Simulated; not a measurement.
# The crystal structure of WN₂

WN₂, hexagonal, space group P6̄m2 (No. 187); a = 2.878 Å and c = 3.867 Å. This is the relaxed structure, by LDA.

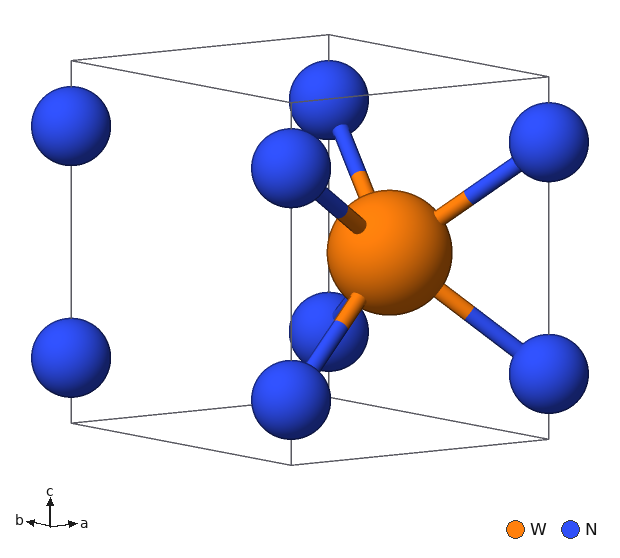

The frame is the conventional cell.

Each W has six N neighbours, 2.07 Å away, at the corners of a regular trigonal prism. The WN₆ trigonal prisms share edges with one another. Each N is bound to one N and three W. Taken together, the bonds run through the whole crystal in three dimensions.

The conventional cell holds 1 formula unit in 27.7 Å³, which makes a density of 12.68 g/cm³. Whether WN₂ takes this structure at room conditions isn't tested here.

Run time: 16 s on 2 threads of Arm Neoverse V2, shared host (cell relaxation, LDA, WN2, 3 atoms, k-mesh 12×12×8, cutoff 420 eV).
